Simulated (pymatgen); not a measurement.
# X-ray powder lines of SrAl₄

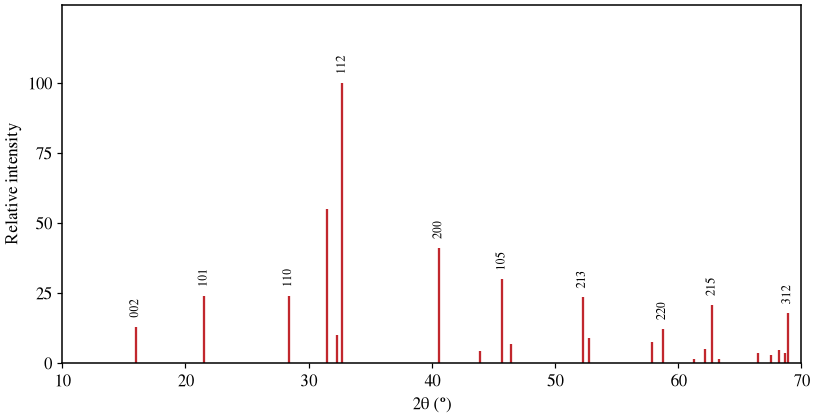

Strontium Aluminide (SrAl₄) in the tetragonal space group I4/mmm, a = 4.442 Å and c = 11.084 Å. What is shown is a simulation from the crystal structure: Cu Kα₁ radiation (1.5406 Å), from 10° to 70°, kinematic theory, B factors of 0.8 to 1.5 Å². Lines under 0.5 % of the strongest are left out.

(112) dominates at 2θ = 32.74° (d = 2.733 Å). The next strongest, (103) at 31.47°, reaches 55 % of it. Towards low angles the pattern ends with (002) at 15.98°, from planes 5.542 Å apart. Beyond 46° no line exceeds 24 %; atomic scattering factors for X-rays fall with angle.

The nine strongest lines:

| 2θ (°) | d (Å) | hkl | planes | relative intensity |
| --- | --- | --- | --- | --- |
| 21.53 | 4.123 | 101 | 8 | 24 |
| 28.39 | 3.141 | 110 | 4 | 24 |
| 31.47 | 2.841 | 103 | 8 | 55 |
| 32.74 | 2.733 | 112 | 8 | 100 |
| 40.58 | 2.221 | 200 | 4 | 41 |
| 45.70 | 1.984 | 105 | 8 | 30 |
| 52.24 | 1.750 | 213 | 16 | 23 |
| 62.75 | 1.480 | 215 | 16 | 21 |
| 68.90 | 1.362 | 312 | 16 | 18 |

Run time: 2.6 s on 1 thread of Intel Xeon 6975P-C (Granite Rapids), shared host (pymatgen, X-ray powder pattern, SrAl4).
